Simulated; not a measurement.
# ε₂ of SnS by PBEsol, r²SCAN and LDA

SnS, orthorhombic, space group Pnma (No. 62), a = 11.200 Å, b = 3.987 Å and c = 4.334 Å. The same cell was run with PBEsol, r²SCAN and LDA on 4 × 6 × 6 k-points, from independent transitions between the bands. The plot shows ε₂ for a field along the crystal's 3.99 Å period.

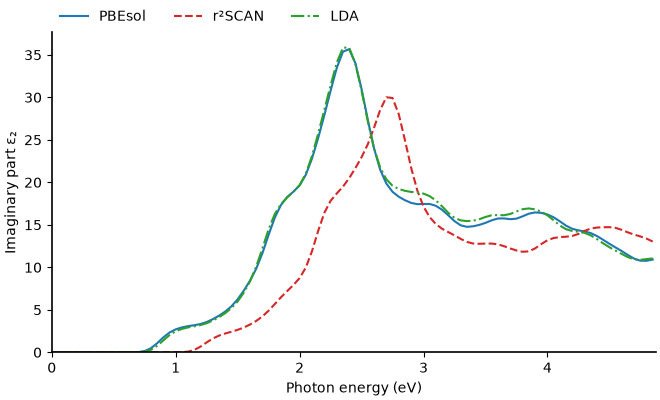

| functional | smallest vertical gap (eV) | ε∞, field along the crystal's 3.99 Å period | one peak of ε₂ (eV) |
| --- | --- | --- | --- |
| PBEsol | 0.92 | 18.47 | 2.4 |
| r²SCAN | 1.27 | 14.81 | 2.7 |
| LDA | 0.93 | 18.54 | 2.4 |

r²SCAN opens the widest vertical gap, 1.27 eV, 0.35 eV more than PBEsol, and has the lowest ε∞. Small bumps can be left over from the k-mesh. Local fields are left out. All of these functionals as a rule give too small a gap. Spin–orbit coupling, sizeable for Sn, isn't included.

Values given without a source come from calculations.

Measured cost of the runs behind these results (SCF and optical response, SnS, 8 atoms, k-mesh 2×6×5, dense mesh 4×6×6), all on 8 threads of Arm Neoverse V1, shared host:

| level | cutoff | wall time |
| --- | --- | --- |
| r2SCAN | 500 eV | 2.7 min |
| LDA | 420 eV | 1.9 min |
| PBEsol | 420 eV | 1.9 min |
